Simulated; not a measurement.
**The substitutional impurity Rb_Al in AlN (P6_3mc) at charge 0**

Aim: the structure, spin and electronic states of Rb_Al in AlN (P6_3mc) with charge 0. The model is a cell of 72 host atoms with 1 Al taken out and 1 Rb put in.

Program: an electronic-structure code. Level of theory: plane-wave PAW DFT, r2SCAN; relaxation and single points of a defect supercell. Results are calculated unless marked as measured.

**1. The starting structure**

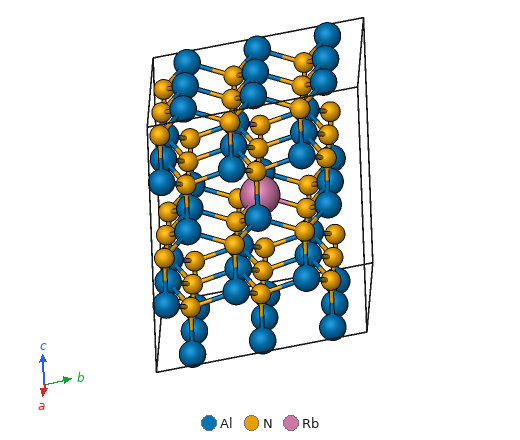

The starting structure, seen slightly off an axis (aluminium blue, nitrogen orange, rubidium pink). Some periodic images of atoms are drawn too.

The cell holds 72 atoms: 35 Al, 36 N and 1 Rb. Cell: a = 9.320 Å, b = 9.320 Å, c = 9.956 Å, α = 90.0°, β = 90.0°, γ = 120.0°. It derives from AlN (space group P6_3mc). Nearest the centre at fractional (0.444, 0.556, 0.500): Rb34 at 0.00 Å, N11 at 1.89 Å, N43 at 1.89 Å, N35 at 1.89 Å, N40 at 1.90 Å, Al9 at 3.07 Å, Al13 at 3.07 Å, Al41 at 3.07 Å.

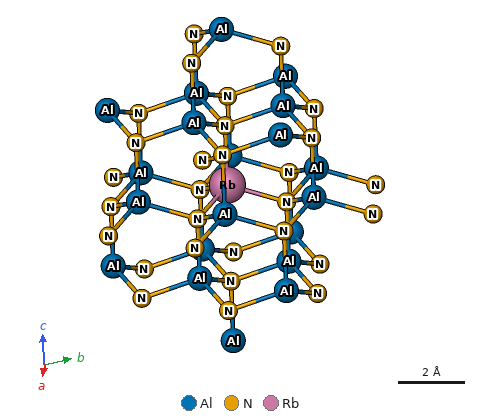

The atoms within 5 Å of the centre.

As a file:

```xyz
72
Lattice="9.3196 0.0000 0.0000 -4.6598 8.0710 0.0000 0.0000 0.0000 9.9565" Properties=species:S:1:pos:R:3 pbc="T T T"
Al    1.5533    0.8968    2.4852
Al    0.0000    1.7936    4.9743
N     1.5533    0.8968    4.3848
N     0.0000    1.7936    1.8957
Al    1.5533    0.8968    7.4634
Al    0.0000    1.7936    9.9525
N     1.5533    0.8968    9.3631
N     0.0000    1.7936    6.8739
Al    0.0000    3.5871    2.4852
Al   -1.5533    4.4839    4.9743
N     0.0000    3.5871    4.3848
N    -1.5533    4.4839    1.8957
Al    0.0000    3.5871    7.4634
Al   -1.5533    4.4839    9.9525
N     0.0000    3.5871    9.3631
N    -1.5533    4.4839    6.8739
Al   -1.5533    6.2774    2.4852
Al   -3.1065    7.1742    4.9743
N    -1.5533    6.2774    4.3848
N    -3.1065    7.1742    1.8957
Al   -1.5533    6.2774    7.4634
Al   -3.1065    7.1742    9.9525
N    -1.5533    6.2774    9.3631
N    -3.1065    7.1742    6.8739
Al    4.6598    0.8968    2.4852
Al    3.1065    1.7936    4.9743
N     4.6598    0.8968    4.3848
N     3.1065    1.7936    1.8957
Al    4.6598    0.8968    7.4634
Al    3.1065    1.7936    9.9525
N     4.6598    0.8968    9.3631
N     3.1065    1.7936    6.8739
Al    3.1065    3.5871    2.4852
Rb    1.5533    4.4839    4.9743
N     3.1065    3.5871    4.3848
N     1.5533    4.4839    1.8957
Al    3.1065    3.5871    7.4634
Al    1.5533    4.4839    9.9525
N     3.1065    3.5871    9.3631
N     1.5533    4.4839    6.8739
Al    1.5533    6.2774    2.4852
Al    0.0000    7.1742    4.9743
N     1.5533    6.2774    4.3848
N     0.0000    7.1742    1.8957
Al    1.5533    6.2774    7.4634
Al    0.0000    7.1742    9.9525
N     1.5533    6.2774    9.3631
N     0.0000    7.1742    6.8739
Al    7.7663    0.8968    2.4852
Al    6.2130    1.7936    4.9743
N     7.7663    0.8968    4.3848
N     6.2130    1.7936    1.8957
Al    7.7663    0.8968    7.4634
Al    6.2130    1.7936    9.9525
N     7.7663    0.8968    9.3631
N     6.2130    1.7936    6.8739
Al    6.2130    3.5871    2.4852
Al    4.6598    4.4839    4.9743
N     6.2130    3.5871    4.3848
N     4.6598    4.4839    1.8957
Al    6.2130    3.5871    7.4634
Al    4.6598    4.4839    9.9525
N     6.2130    3.5871    9.3631
N     4.6598    4.4839    6.8739
Al    4.6598    6.2774    2.4852
Al    3.1065    7.1742    4.9743
N     4.6598    6.2774    4.3848
N     3.1065    7.1742    1.8957
Al    4.6598    6.2774    7.4634
Al    3.1065    7.1742    9.9525
N     4.6598    6.2774    9.3631
N     3.1065    7.1742    6.8739
```

Known beforehand: the electronic dielectric constant, (4.49, 4.49, 4.72), and the static one, (8.15, 8.15, 9.65), computed on the host (DFPT, PBEsol, on the r2SCAN cell), and a cell off the functional's own equilibrium shifts the ionic part.

The cell's shortest repeat is 9.3 Å.

The run is spin-polarised, with the moment locked to 2 μB.

**2. Geometry, r2SCAN**

Random displacements of about 0.05 Å break the site symmetry at the start, so that the relaxation can reach a distorted minimum if there is one. Forces are taken at one point at (¼, ¼, ¼). The moment is locked at 2 μB to get this spin state; other moments, where tried, are runs of their own.

q0_M2.relax/input.yaml

```yaml
crystal:
  lattice:
    - [9.31956554, 9.0e-08, 0.0]
    - [-4.65978284, 8.07098046, 0.0]
    - [0.0, 0.0, 9.95647772]
  atoms:
    - { symbol: Al, position: [0.22222222, 0.11111111, 0.24960167] }
    - { symbol: Al, position: [0.11111111, 0.22222222, 0.49960167] }
    - { symbol: "N", position: [0.22222222, 0.11111111, 0.44039833] }
    - { symbol: "N", position: [0.11111111, 0.22222222, 0.19039833] }
    - { symbol: Al, position: [0.22222222, 0.11111111, 0.74960167] }
    - { symbol: Al, position: [0.11111111, 0.22222222, 0.99960167] }
    - { symbol: "N", position: [0.22222222, 0.11111111, 0.94039833] }
    - { symbol: "N", position: [0.11111111, 0.22222222, 0.69039833] }
    - { symbol: Al, position: [0.22222222, 0.44444444, 0.24960167] }
    - { symbol: Al, position: [0.11111111, 0.55555556, 0.49960167] }
    - { symbol: "N", position: [0.22222222, 0.44444444, 0.44039833] }
    - { symbol: "N", position: [0.11111111, 0.55555556, 0.19039833] }
    - { symbol: Al, position: [0.22222222, 0.44444444, 0.74960167] }
    - { symbol: Al, position: [0.11111111, 0.55555556, 0.99960167] }
    - { symbol: "N", position: [0.22222222, 0.44444444, 0.94039833] }
    - { symbol: "N", position: [0.11111111, 0.55555556, 0.69039833] }
    - { symbol: Al, position: [0.22222222, 0.77777778, 0.24960167] }
    - { symbol: Al, position: [0.11111111, 0.88888889, 0.49960167] }
    - { symbol: "N", position: [0.22222222, 0.77777778, 0.44039833] }
    - { symbol: "N", position: [0.11111111, 0.88888889, 0.19039833] }
    - { symbol: Al, position: [0.22222222, 0.77777778, 0.74960167] }
    - { symbol: Al, position: [0.11111111, 0.88888889, 0.99960167] }
    - { symbol: "N", position: [0.22222222, 0.77777778, 0.94039833] }
    - { symbol: "N", position: [0.11111111, 0.88888889, 0.69039833] }
    - { symbol: Al, position: [0.55555556, 0.11111111, 0.24960167] }
    - { symbol: Al, position: [0.44444444, 0.22222222, 0.49960167] }
    - { symbol: "N", position: [0.55555556, 0.11111111, 0.44039833] }
    - { symbol: "N", position: [0.44444444, 0.22222222, 0.19039833] }
    - { symbol: Al, position: [0.55555556, 0.11111111, 0.74960167] }
    - { symbol: Al, position: [0.44444444, 0.22222222, 0.99960167] }
    - { symbol: "N", position: [0.55555556, 0.11111111, 0.94039833] }
    - { symbol: "N", position: [0.44444444, 0.22222222, 0.69039833] }
    - { symbol: Al, position: [0.55555556, 0.44444444, 0.24960167] }
    - { symbol: Rb, position: [0.44444444, 0.55555556, 0.49960167] }
    - { symbol: "N", position: [0.55555556, 0.44444444, 0.44039833] }
    - { symbol: "N", position: [0.44444444, 0.55555556, 0.19039833] }
    - { symbol: Al, position: [0.55555556, 0.44444444, 0.74960167] }
    - { symbol: Al, position: [0.44444444, 0.55555556, 0.99960167] }
    - { symbol: "N", position: [0.55555556, 0.44444444, 0.94039833] }
    - { symbol: "N", position: [0.44444444, 0.55555556, 0.69039833] }
    - { symbol: Al, position: [0.55555556, 0.77777778, 0.24960167] }
    - { symbol: Al, position: [0.44444444, 0.88888889, 0.49960167] }
    - { symbol: "N", position: [0.55555556, 0.77777778, 0.44039833] }
    - { symbol: "N", position: [0.44444444, 0.88888889, 0.19039833] }
    - { symbol: Al, position: [0.55555556, 0.77777778, 0.74960167] }
    - { symbol: Al, position: [0.44444444, 0.88888889, 0.99960167] }
    - { symbol: "N", position: [0.55555556, 0.77777778, 0.94039833] }
    - { symbol: "N", position: [0.44444444, 0.88888889, 0.69039833] }
    - { symbol: Al, position: [0.88888889, 0.11111111, 0.24960167] }
    - { symbol: Al, position: [0.77777778, 0.22222222, 0.49960167] }
    - { symbol: "N", position: [0.88888889, 0.11111111, 0.44039833] }
    - { symbol: "N", position: [0.77777778, 0.22222222, 0.19039833] }
    - { symbol: Al, position: [0.88888889, 0.11111111, 0.74960167] }
    - { symbol: Al, position: [0.77777778, 0.22222222, 0.99960167] }
    - { symbol: "N", position: [0.88888889, 0.11111111, 0.94039833] }
    - { symbol: "N", position: [0.77777778, 0.22222222, 0.69039833] }
    - { symbol: Al, position: [0.88888889, 0.44444444, 0.24960167] }
    - { symbol: Al, position: [0.77777778, 0.55555556, 0.49960167] }
    - { symbol: "N", position: [0.88888889, 0.44444444, 0.44039833] }
    - { symbol: "N", position: [0.77777778, 0.55555556, 0.19039833] }
    - { symbol: Al, position: [0.88888889, 0.44444444, 0.74960167] }
    - { symbol: Al, position: [0.77777778, 0.55555556, 0.99960167] }
    - { symbol: "N", position: [0.88888889, 0.44444444, 0.94039833] }
    - { symbol: "N", position: [0.77777778, 0.55555556, 0.69039833] }
    - { symbol: Al, position: [0.88888889, 0.77777778, 0.24960167] }
    - { symbol: Al, position: [0.77777778, 0.88888889, 0.49960167] }
    - { symbol: "N", position: [0.88888889, 0.77777778, 0.44039833] }
    - { symbol: "N", position: [0.77777778, 0.88888889, 0.19039833] }
    - { symbol: Al, position: [0.88888889, 0.77777778, 0.74960167] }
    - { symbol: Al, position: [0.77777778, 0.88888889, 0.99960167] }
    - { symbol: "N", position: [0.88888889, 0.77777778, 0.94039833] }
    - { symbol: "N", position: [0.77777778, 0.88888889, 0.69039833] }
  host:
    repeats: [3, 3, 2]
    atoms:
      - { symbol: Al, position: [0.66666667, 0.33333333, 0.49920333] }
      - { symbol: Al, position: [0.33333333, 0.66666667, 0.99920333] }
      - { symbol: "N", position: [0.66666667, 0.33333333, 0.88079667] }
      - { symbol: "N", position: [0.33333333, 0.66666667, 0.38079667] }
basis:
  ecutwfc: 500
  xc_grid: 2
hamiltonian:
  xc: r2scan
  pseudopotentials: { kind: paw, paw: { folder: soft_1 } }
kpoints:
  mp_grid: { grid: [1, 1, 1], shift: [0.25, 0.25, 0.25] }
magnetization:
  spin_polarized: true
  initial_magnetization: 2
  spin_locking: { lock_magnetization: hard }
scf:
  occupations: { method: fixed }
  max_iter: 60
output:
  forces: true
  charged_corrections:
    epsilon: [4.49, 4.49, 4.72]
    static_epsilon: [8.15, 8.15, 9.65]
    defect_position: [0.444444, 0.555556, 0.499602]
relax:
  f_tol: 0.02
  max_steps: 80
  random_displacement: { amplitude: 0.05, seed: 5224 }
checkpoint:
  write: "../q0_M2.relax.run"
  compress: false
  write_wavefunctions: true
  write_every: 100000
```

On the command line:

```
> dft run input.yaml --threads 4 --pin off --max-ram 15073MiB --backend cpu --events-out ev --progress --plain --runs-dir out
```

Numbers of over 12 decimals in the logs are rounded to 6 here.

Log:

```text
[... repeated set-up lines and file paths are left out, and long positions are rounded to six places ...]
Warning: This run holds its total moment fixed (magnetization.spin_locking.lock_magnetization: hard) and mixes its density by anderson or broyden (scf.mixing.algorithm, typed or taken by auto). [...]
Engine: dft, aarch64-unknown-linux-gnu
Pseudopotentials: kind: paw
Pseudopotential: Al, paw, valence charge 3, recommended cutoff 500 eV (meta_gga), soft_1/Al.paw
Pseudopotential: N, paw, valence charge 5, recommended cutoff 500 eV (meta_gga), soft_1/N.paw
Pseudopotential: Rb, paw, valence charge 9, recommended cutoff 500 eV (meta_gga), soft_1/Rb.paw
Functional definition: r2SCAN
  parameter k0 = 0.174
  parameter k1 = 0.065
  parameter a1 = 4.9479
  exchange = r2scan_x(k0 = k0, k1 = k1, a1 = a1)
  correlation = r2scan_c
Crystal: 72 atoms, lattice volume = 748.907 Å³
Basis set: ecut = 500 eV, 18913 PW (Γ), exchange–correlation on 144×144×150 points (8 copies of the dense FFT grid, shifted against one another)
Bands: 220, of which v1, the nominal top of the filled ones, is band 147 counted from 1 (146 counted from 0)
Symmetry: 1 space group operations
k-points: 1
Non-local potential: Al, projectors of the file, l = 0: 2, l = 1: 2, l = 2: 1
Non-local potential: N, projectors of the file, l = 0: 2, l = 1: 2, l = 2: 1
Non-local potential: Rb, projectors of the file, l = 0: 3, l = 1: 2, l = 2: 2
PAW form: soft (Blöchl's): semilocal exchange-correlation on the pseudo side does not see the compensation charge
PAW frozen core: Al, regenerated for the run's functional (the file was generated under x = pbe(κ = 0.804, μ = 0.219515), c = pbe(β = 0.066725))
PAW frozen core: N, regenerated for the run's functional (the file was generated under x = pbe(κ = 0.804, μ = 0.219515), c = pbe(β = 0.066725))
PAW frozen core: Rb, regenerated for the run's functional (the file was generated under x = pbe(κ = 0.804, μ = 0.219515), c = pbe(β = 0.066725))
PAW one-centre angular grid: Al, 302 points (default); XC on 160 Gauss nodes
PAW one-centre angular grid: N, 302 points (default); XC on 160 Gauss nodes
PAW one-centre angular grid: Rb, 302 points (default); XC on 160 Gauss nodes
Initial density: superposition of atomic densities (chi_scale 0.1, normalization cell, long waves kept (reshape's long-wave potential 0.20 eV rms))
Starting moments: Σ|m| = 2 μB on 72 of 72 sites
Initial wavefunctions: pseudopotential atomic-orbital guess
Functional: x = r2scan, c = r2scan; τ floored in thin density (d = 2e-4 eV/Å³)
SCF iter   1: F=—  HF=-36179.771394 eV  |F-HF|=—  |Δ(HF+E_count)|=         —  Δρ=6.86e-2 (↑6.86e-2 ↓6.61e-2)  dr2=1.71e2  dr2_τ=4.91e0  dr2_m=5.36e-1  M=2.000 μB ∫|m|=2.011 μB  β_m=1.20  ethr=3.10e-3  ⟨swp⟩=5.0  Hψ=1508  notcnv=0  defer=138
preconditioner: auto → Resta (q_TF=auto, 2.335 Å⁻¹)  ε∞=3.3  [insulator: Δε(μ)=0.142 eV  Ē_g=15.155 eV  n_scr=156 (ndim 8)  ℏωp=23.2 eV  f_vac=0.000  ε∞_Penn≈3.3]
spin=Collinear: Resta preconditioning applied to the charge; magnetization (m = ρ↑ − ρ↓) channel mixes plain (no charge-response kernel on spin).
SCF iter   2: F=—  HF=-36146.487805 eV  |F-HF|=—  |Δ(HF+E_count)|=    3.33e1  Δρ=3.49e-2 (↑3.49e-2 ↓3.49e-2)  dr2=4.78e1  dr2_τ=3.67e-1  dr2_m=1.12e-2  M=2.000 μB ∫|m|=2.166 μB  β_m=1.20  ethr=3.10e-3  ⟨swp⟩=3.0  Hψ=763  notcnv=0  defer=141  κ⁻¹=1.0e0(r=1)
SCF iter   3: F=—  HF=-36141.335028 eV  |F-HF|=—  |Δ(HF+E_count)|=    5.15e0  Δρ=1.76e-2 (↑1.76e-2 ↓1.74e-2)  dr2=6.00e0  dr2_τ=6.14e-2  dr2_m=8.83e-3  M=2.000 μB ∫|m|=2.243 μB  β_m=1.20  ethr=3.10e-3  ⟨swp⟩=3.0  Hψ=919  notcnv=0  defer=140  κ⁻¹=6.4e-2(r=2)
SCF iter   4: F=—  HF=-36141.923660 eV  |F-HF|=—  |Δ(HF+E_count)|=   5.89e-1  Δρ=1.17e-2 (↑1.17e-2 ↓1.17e-2)  dr2=2.11e0  dr2_τ=3.02e-2  dr2_m=2.97e-3  M=2.000 μB ∫|m|=2.198 μB  β_m=1.20  ethr=2.04e-3  ⟨swp⟩=2.0  Hψ=460  notcnv=0  defer=142  κ⁻¹=6.6e-3(r=3)
[...]
relax step  13: F+E_penalty+E_count = -36153.01103988 eV  Δ(F+E_penalty+E_count) = -8.794e-4 eV  max|allowed force component| = 1.031e-2 eV/Å  Δτ_max = 0.0033 Å  (12 SCF iters, accepted)
NSCF: frozen V_eff on 1 k-points
[...]
SCF 14 converged in 2 iterations: F = -36153.011040 eV  dr2 = 1.29e-8
NSCF: frozen V_eff on 1 k-points
[...]
SCF converged after 2 iterations
Stability not checked: this state was not tested for a lower state beside it, because the mixer in use, unlike msr1, does not test its closes by its own steps (another_mixer; see scf.mixing.algorithm and scf.lower_state_search)
Magnetization: 2.0000 μB (148.0000 up, 146.0000 down)
Absolute magnetization: 2.2456 μB (∫|ρ↑−ρ↓|, with the PAW one-centre terms)
Spin contamination: 0.0138 ħ² per cell (⟨S²⟩ above its minimum at these occupations)
Per-site moments (μB) at R_I (Å): [(1.7233633573003305e-5, 0.769841), (0.000626081, 0.748136), (0.00511995, 0.775249), [... 69 left out ...]
Free energy (F): -36153.011040 eV
Harris-Foulkes:  -36153.011040 eV  (|F-HF|=2.87e-9)
Internal energy: -36153.011040 eV  (E = F + TS)
E sigma→0 (E₀):  -36153.011040 eV
Fermi energy:    8.000630 (↑ 7.744008, ↓ 8.000630) eV
--- Per-component energies (eV) ---
  E_band       = 412.645031
  E_kinetic    = 5861.639894
  E_local      = -7928.430590  (includes V_loc(G=0)·N_el)
  E_nonlocal   = 1757.301620
  E_hartree    = 2890.438821
  E_xc         = -3556.746210
  E_vxc        = -4363.336171  (∫ρ·V_xc dr)
  E_paw        = -23947.040033  (= ΣΔE_a)
  E_vpaw       = -927.856296  (= ΣTr[D̂ρ^β])
  E_aug_tail   = 0.000321  (compensation charges beyond the density's cutoff)
  E_vtau       = 232.448573  (kinetic-family band-sum trace: ∫τ·v_τ [+ j·A + Jᵃ·Aᵃ] dr)
  E_ewald      = -11226.859819
  E_core_change = -3.315044  (= ΣΔE_core)
  E_smearing   = -0.000000  (= −TS)
  E_closure    = -0.000000  (closes the sum)
  Σ components = -36153.011040   (vs F -36153.011040, Δ=0.00e0)
--- Forces (eV/Å), atoms counted from 1 ---
  atom   1  Al     0.00031596    -0.00000701    -0.00210941
  atom   2  Al    -0.00047708    -0.00175514     0.00015985
  [... 6 atoms left out ...]
  atom   9  Al     0.00244130    -0.00056595    -0.00222181
  [... 1 atom left out ...]
  atom  11  N     -0.00838905    -0.00198209    -0.00328646
  [... 1 atom left out ...]
  atom  13  Al     0.00247730     0.00022773     0.00621954
  [... 20 atoms left out ...]
  atom  34  Rb     0.00640344     0.00860735    -0.01071948
  atom  35  N     -0.00052291     0.00550848    -0.00046741
  [... 1 atom left out ...]
  atom  37  Al    -0.00171546     0.00039470    -0.00001751
  [... 2 atoms left out ...]
  atom  40  N      0.00121656     0.00185664     0.00061214
  atom  41  Al     0.00194885    -0.00029623    -0.00415651
  [... 1 atom left out ...]
  atom  43  N      0.00470016    -0.00291455    -0.00121982
  [... 1 atom left out ...]
  atom  45  Al     0.00041562    -0.00439109     0.00337232
  [... 27 atoms left out ...]
  max |Σ_I F_I| component: 2.89e-2 eV/Å
--- Band table (eV) ---
  k-point 0 ↑: bands = ["-18.5161", "-8.7108", "-8.4543", "-8.3524", [... 212 left out ...] "18.2337", "18.3483", "18.4713", "18.6214"]
  k-point 0 ↓: bands = ["-18.3855", "-8.6178", "-8.3467", "-8.2670", [... 212 left out ...] "18.2528", "18.3653", "18.5081", "18.6915"]
--- Relaxed structure (13 steps of the walk, 9 accepted, 0 SCFs on fresh bases) ---
  F+E_penalty+E_count = -36153.01103988 eV   max|allowed force component| = 1.031e-2 eV/Å
  atoms:
    - { symbol: Al, position: [0.221604, 0.110620, 0.249100] }
    - { symbol: Al, position: [0.107766, 0.221570, 0.498543] }
    [... 6 atoms left out ...]
    - { symbol: Al, position: [0.217743, 0.442327, 0.241766] }
    [... 1 atom left out ...]
    - { symbol: N, position: [0.179322, 0.423689, 0.423880] }
    [... 1 atom left out ...]
    - { symbol: Al, position: [0.216096, 0.441363, 0.762176] }
    [... 20 atoms left out ...]
    - { symbol: Rb, position: [0.460020, 0.562801, 0.511023] }
    - { symbol: N, position: [0.583251, 0.416906, 0.419715] }
    [... 1 atom left out ...]
    - { symbol: Al, position: [0.557299, 0.441130, 0.764357] }
    [... 2 atoms left out ...]
    - { symbol: N, position: [0.443755, 0.554858, 0.758053] }
    - { symbol: Al, position: [0.557717, 0.782474, 0.233128] }
    [... 1 atom left out ...]
    - { symbol: N, position: [0.582603, 0.832745, 0.419306] }
    [... 1 atom left out ...]
    - { symbol: Al, position: [0.557217, 0.782579, 0.764326] }
    [... 27 atoms left out ...]
```

It took 8 min on 4 threads of Arm Neoverse V1, shared host; peak memory 2.7 GiB; 32 min of CPU time.

Step by step:

```csv
step,energy less that of the first step (eV),largest force component (eV/Å)
1,0.0000,11.1993
2,-6.6319,5.4696
3,-9.9225,2.1633
4,-10.7844,0.5387
5,-10.8574,0.5779
6,-10.8448,0.7018
7,-10.9117,0.1907
8,-10.8885,0.4097
9,-10.9223,0.0904
10,-10.9146,0.1979
11,-10.9240,0.0515
12,-10.9214,0.1155
13,-10.9249,0.0103
```

Relaxation steps 6, 8, 10, 12 were tried and not accepted.

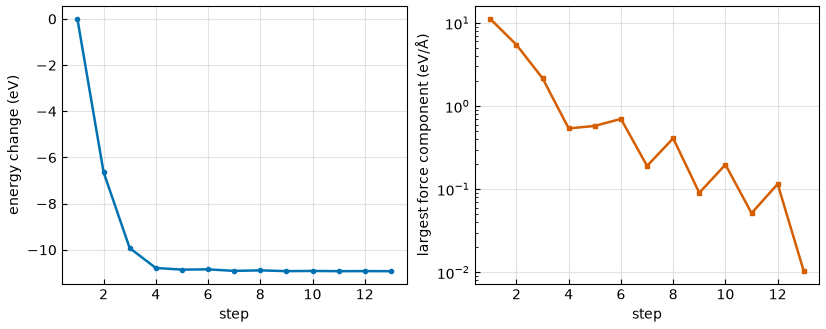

Energy and largest force along the relaxation.

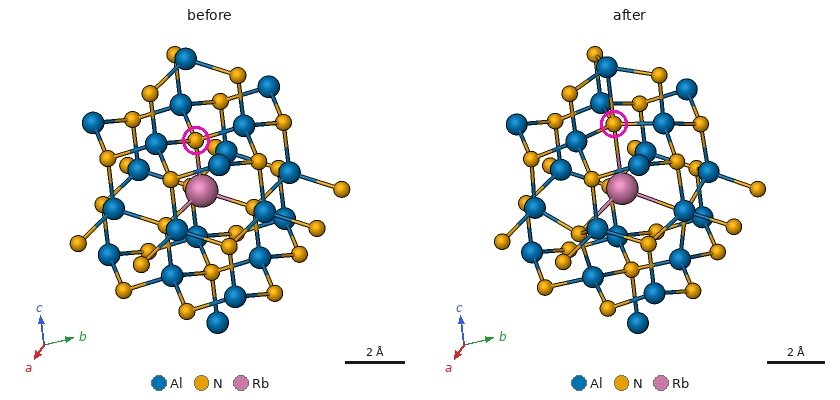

Before and after: the atoms that start within 5 Å of the centre. N40, which moves most, is ringed if it is among them.

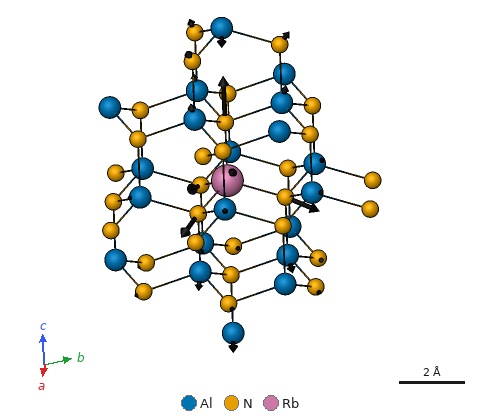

Displacements in the relaxation from the typed sites near the centre, exaggerated; the longest in the cell stands for 0.67 Å.

The atoms that moved most (Å, from the sites as typed, ahead of the random displacement):

```csv
atom,dx,dy,dz,length
N40,-0.004,-0.006,0.673,0.673
N43,-0.005,0.443,-0.210,0.491
N35,0.385,-0.222,-0.206,0.490
N11,-0.304,-0.168,-0.165,0.385
Al38,-0.011,-0.007,-0.195,0.195
Al41,-0.003,0.038,-0.164,0.169
Rb34,0.110,0.058,0.113,0.169
Al33,0.034,-0.021,-0.157,0.162
```

The largest force component ends at 0.0103 eV/Å, within the tolerance of 0.02 eV/Å. The energy fell by 10.92 eV, counted from the randomly displaced start.

Neighbours of Rb34 at the end:

```
atom  distance (Å)
 N35         2.357
 N43         2.365
 N11         2.426
 N40         2.463
Al58         3.070
Al66         3.075
Al37         3.082
Al45         3.086
```

(Part 1 of 2 ends here.)

[Logs are printed without paths, hosts, clocks, repeated set-up lines and the standing remarks that a program may print on its own settings, such as how far it seeks lower states.]

[Hosts, paths, dates, database ids (printed as entryN), source tags and the programs' standing remarks are cut or masked in the printed files.]

[A defect's name tells the site on which it was built; relaxed atoms can leave that site.]

[For some hosts the program warned that the k-mesh of the response run may be too coarse for force constants and the static dielectric constant; such warnings are not shown here.]
